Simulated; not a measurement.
# C on a Al(001) slab cut from the P6_3/mmc phase: a line through an energy map, part 2 of 2

Aim: follow the energy of C on a Al(001) slab cut from the P6_3/mmc phase (8 atoms of substrate and one adsorbate in a 1 × 1 cell) along one coordinate, position of C9 along the long diagonal of the hexagonal surface cell, from above Al8, with the other held at height of C9 above the plane of Al8 = 1.38 Å.

DFT PBE, scalar-relativistic, plane waves, PAW. The steps go on from the part before.

## 7. The run at (3.30 Å, 1.38 Å)

input.yaml reads:

```yaml
crystal:
  lattice:
    - [2.854322333, 0.0, 0.0]
    - [-1.4271611665, 2.471915651, 0.0]
    - [0.0, 0.0, 33.4760593533]
  atoms:
    - { symbol: Al, position: [0.3333333333, 0.6666666667, 0.119488377] }
    - { symbol: Al, position: [0.0, 0.0, 0.1895622803] }
    - { symbol: Al, position: [0.6666666667, 0.3333333333, 0.2596361837] }
    - { symbol: Al, position: [0.0, 0.0, 0.3297100869] }
    - { symbol: Al, position: [0.3333333333, 0.6666666667, 0.3992195594] }
    - { symbol: Al, position: [0.0, 0.0, 0.469653648] }
    - { symbol: Al, position: [0.6666666667, 0.3333333333, 0.540099681] }
    - { symbol: Al, position: [0.0, 0.0, 0.6116627748] }
    - { symbol: C, position: [0.6666666667, -0.6666666667, 0.6528862649] }
basis:
  ecutwfc: 420
kpoints:
  mp_grid: { grid: [9, 9, 1] }
hamiltonian:
  xc: pbe
scf:
  occupations: { method: gaussian, width: 0.1 }
output:
  forces: true
  eigenvalues: true
efield:
  axis: 3
  dipole_correction: true
  ramp_width: 0.04
```

Run with:

```sh
> dft run input.yaml --threads 1 --pin off --max-ram 3072MiB --backend cpu --events-out ev --progress --plain --runs-dir out
```

Log, cut to the lines that bear on the results:

```text
Warning: RAYON_NUM_THREADS=1 ignored (pool sized by the plan → 1); use --threads N
[...]
Pseudopotentials: kind: paw
Pseudopotential: Al, paw, valence charge 3, recommended cutoff 420 eV (normal), Al.paw
Pseudopotential: C, paw, valence charge 4, recommended cutoff 420 eV (normal), C.paw
Functional definition: PBE
[...]
Crystal: 9 atoms, lattice volume = 236.195 Å³
Basis set: ecut = 420 eV, 4623 PW (Γ), exchange–correlation on 40×40×450 points (8 copies of the dense FFT grid, shifted against one another)
Bands: 23, of which v1, the nominal top of the filled ones, is band 14 counted from 1 (13 counted from 0)
Symmetry: 6 space group operations
Space group: P3m1 (ITA 156), of the structure as read, at distance tolerance 6.2e-5 Å
k-points: 12 of 81 (time reversal used)
[...]
SCF converged after 11 iterations
Free energy (F): -4546.396781 eV
[...]
E sigma→0 (E₀):  -4546.382970 eV
Entropy (-TS):   -0.027622 eV (-3.069 meV/atom)
Fermi energy:    2.420442 eV
Dipole field:    D = -0.084049 V/Å  (p = -0.109708 e·Å, saw-weighted, corrected)
Work function:   Φ+ = 6.9343 eV   Φ− = 4.1207 eV
Levels:          The Fermi level and band energies are counted from a zero that moves with the ramp; work functions are not
[...]
--- Forces (eV/Å), atoms counted from 1 ---
  atom   1  Al     0.00000000     0.00000000    -0.10845358
  atom   2  Al     0.00000000     0.00000000     0.04500288
  atom   3  Al    -0.00000000    -0.00000000    -0.00929991
  atom   4  Al     0.00000000     0.00000000    -0.08353155
  atom   5  Al     0.00000000     0.00000000     0.16952008
  atom   6  Al    -0.00000000     0.00000000    -0.11158012
  atom   7  Al     0.00000000    -0.00000000     0.08510922
  atom   8  Al     0.00000000     0.00000000     1.27010287
[...]
--- Band table (eV; the first three rows and the last of 12) ---
[... band rows left out ...]
[...]
```

Wall time 7.1 s (1 thread of Arm Neoverse V1, shared host); peak memory 0.36 GiB.

This gives work function 6.93 eV (top face), 4.12 eV (bottom face); dipole along +c -0.110 e·Å per cell.

## 8. Grid point (3.85 Å, 1.38 Å)

input.yaml: that of step 7 with these lines changed.

```diff
@@ -14,3 +14,3 @@
     - { symbol: Al, position: [0.0, 0.0, 0.6116627748] }
-    - { symbol: C, position: [0.6666666667, -0.6666666667, 0.6528862649] }
+    - { symbol: C, position: [0.7777777778, -0.7777777778, 0.6528862649] }
 basis:
```

Run with:

```sh
> dft run input.yaml --threads 1 --pin off --max-ram 3072MiB --backend cpu --events-out ev --progress --plain --runs-dir out
```

Log, cut to the lines that bear on the results:

```text
[...]
SCF converged after 9 iterations
Free energy (F): -4545.638852 eV
[...]
E sigma→0 (E₀):  -4545.629060 eV
Entropy (-TS):   -0.019584 eV (-2.176 meV/atom)
Fermi energy:    2.368112 eV
Dipole field:    D = -0.091019 V/Å  (p = -0.118807 e·Å, saw-weighted, corrected)
Work function:   Φ+ = 7.1598 eV   Φ− = 4.1129 eV
Levels:          The Fermi level and band energies are counted from a zero that moves with the ramp; work functions are not
[...]
--- Forces (eV/Å), atoms counted from 1 ---
  atom   1  Al     0.00060692    -0.00035041    -0.10030685
  atom   2  Al    -0.00516939     0.00298455     0.03383463
  atom   3  Al     0.00757680    -0.00437447    -0.01052554
  atom   4  Al    -0.00784878     0.00453150    -0.08003032
  atom   5  Al    -0.00512488     0.00295885     0.19016639
  atom   6  Al    -0.01496047     0.00863743    -0.13349678
  atom   7  Al    -0.04172397     0.02408934     0.07037584
  atom   8  Al     3.09627418    -1.78763473    -2.14361980
[...]
--- Band table (eV; the first three rows and the last of 25) ---
  k-point 0: bands = ["-10.2728", "-8.6505", "-8.2876", "-7.7652", "-6.9933", "-6.0846", "-5.0015", "-3.7772", "-2.4303", "-1.0809", "0.3231", "1.7511", "3.3004", "4.4206", "4.9956", "5.1523", "6.2813", "7.2687", "8.2708", "9.3776", "9.4430", "10.6803", "11.3505"]
[...]
```

Wall time 14 s (1 thread of Arm Neoverse V1, shared host); peak memory 0.41 GiB.

Read from this run: work function 7.16 eV (top face), 4.11 eV (bottom face); dipole along +c -0.119 e·Å per cell.

## 9. The run at (4.39 Å, 1.38 Å)

input.yaml: that of step 8 with these lines changed.

```diff
@@ -14,3 +14,3 @@
     - { symbol: Al, position: [0.0, 0.0, 0.6116627748] }
-    - { symbol: C, position: [0.7777777778, -0.7777777778, 0.6528862649] }
+    - { symbol: C, position: [0.8888888889, -0.8888888889, 0.6528862649] }
 basis:
```

Run with:

```sh
> dft run input.yaml --threads 1 --pin off --max-ram 3072MiB --backend cpu --events-out ev --progress --plain --runs-dir out
```

Log, cut to the lines that bear on the results:

```text
Warning: RAYON_NUM_THREADS=1 ignored (pool sized by the plan → 1); use --threads N
[...]
Pseudopotentials: kind: paw
Pseudopotential: Al, paw, valence charge 3, recommended cutoff 420 eV (normal), Al.paw
Pseudopotential: C, paw, valence charge 4, recommended cutoff 420 eV (normal), C.paw
Functional definition: PBE
[...]
Crystal: 9 atoms, lattice volume = 236.195 Å³
Basis set: ecut = 420 eV, 4623 PW (Γ), exchange–correlation on 40×40×450 points (8 copies of the dense FFT grid, shifted against one another)
Bands: 23, of which v1, the nominal top of the filled ones, is band 14 counted from 1 (13 counted from 0)
Symmetry: 2 space group operations
Space group: Cm (ITA 8), of the structure as read, at distance tolerance 6.2e-5 Å
k-points: 25 of 81 (time reversal used)
[...]
SCF converged after 10 iterations
Free energy (F): -4542.208197 eV
[...]
E sigma→0 (E₀):  -4542.197636 eV
Entropy (-TS):   -0.021121 eV (-2.347 meV/atom)
Fermi energy:    2.287887 eV
Dipole field:    D = -0.100488 V/Å  (p = -0.131167 e·Å, saw-weighted, corrected)
Work function:   Φ+ = 7.4427 eV   Φ− = 4.0788 eV
Levels:          The Fermi level and band energies are counted from a zero that moves with the ramp; work functions are not
[...]
--- Forces (eV/Å), atoms counted from 1 ---
  atom   1  Al     0.00024314    -0.00014038    -0.08068086
  atom   2  Al    -0.00554637     0.00320220     0.03154235
  atom   3  Al     0.00959255    -0.00553826    -0.01482984
  atom   4  Al    -0.01076707     0.00621637    -0.07164094
  atom   5  Al     0.00226773    -0.00130927     0.20858948
  atom   6  Al    -0.01800042     0.01039255    -0.13501316
  atom   7  Al    -0.03188293     0.01840762     0.05530652
  atom   8  Al     7.08700251    -4.09168281   -17.28976721
[...]
--- Band table (eV; the first three rows and the last of 25) ---
[... band rows left out ...]
[...]
```

Run time: 13 s. Hardware: 1 thread of Arm Neoverse V1, shared host; peak memory 0.41 GiB.

From the log: work function 7.44 eV (top face), 4.08 eV (bottom face); dipole along +c -0.131 e·Å per cell.

## 10. Results

The summary covers parts 1 to 2.

```
position of C9 along the long diagonal of the hexagonal surface cell, from above Al8 (Å)  step  energy (eV)  slope (eV per Å)  work function of the top face (eV)  dipole moment (e·Å)
                                                                                    0.00     3         7.17               0.0                                7.40               −0.129
                                                                                    0.55     –         4.24              −8.2                                7.47               −0.132
                                                                                    1.10     –         0.78              −3.6                                7.27               −0.123
                                                                                    1.65     4         0.00               0.0                                7.11               −0.117
                                                                                    2.20     5         0.19               0.4                                7.12               −0.117
                                                                                    2.75     6         0.22              −0.3                                7.02               −0.113
                                                                                    3.30     7         0.05               0.0                                6.93               −0.110
                                                                                    3.85     8         0.81               3.5                                7.16               −0.119
                                                                                    4.39     9         4.24               8.1                                7.44               −0.131
```

Energies count from the lowest point of the line. Rows without a step come from runs not printed here or follow by symmetry. Slopes come from the forces (and the stress, where the cell changes), not from differences of energies.

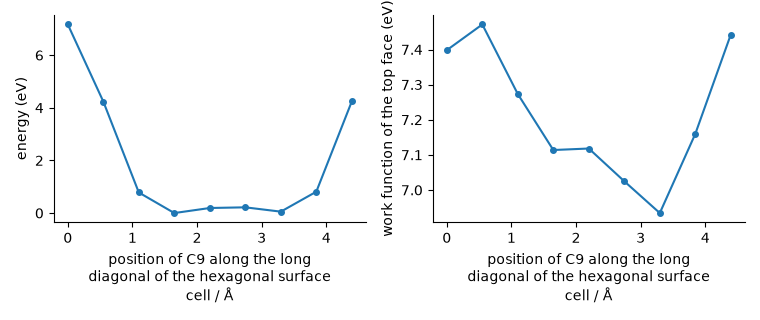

Energy and work function of the top face along the line.

What this shows: The lowest point of the line is at 1.65 Å. The line crosses 2 dips; the next, at 3.30 Å, lies 0.05 eV higher. The highest point computed, at 0.00 Å, lies 7.17 eV above the lowest. This is one cut through a surface in two coordinates; the map's lowest point lies off it. The host is rigid and the atom is kept to this plane, so wells and barriers of the map are not those of diffusion. The runs have no spin polarisation; an open-shell atom or a torn bond's fragment regains its moment more than about 2.3 Å from its partners, so points where that holds lie too high, by up to some tenths of an eV; an intact closed-shell molecule is not affected. Where forces pass 15 eV/Å atoms stand far too close, the PAW spheres overlap strongly and those numbers are rough.
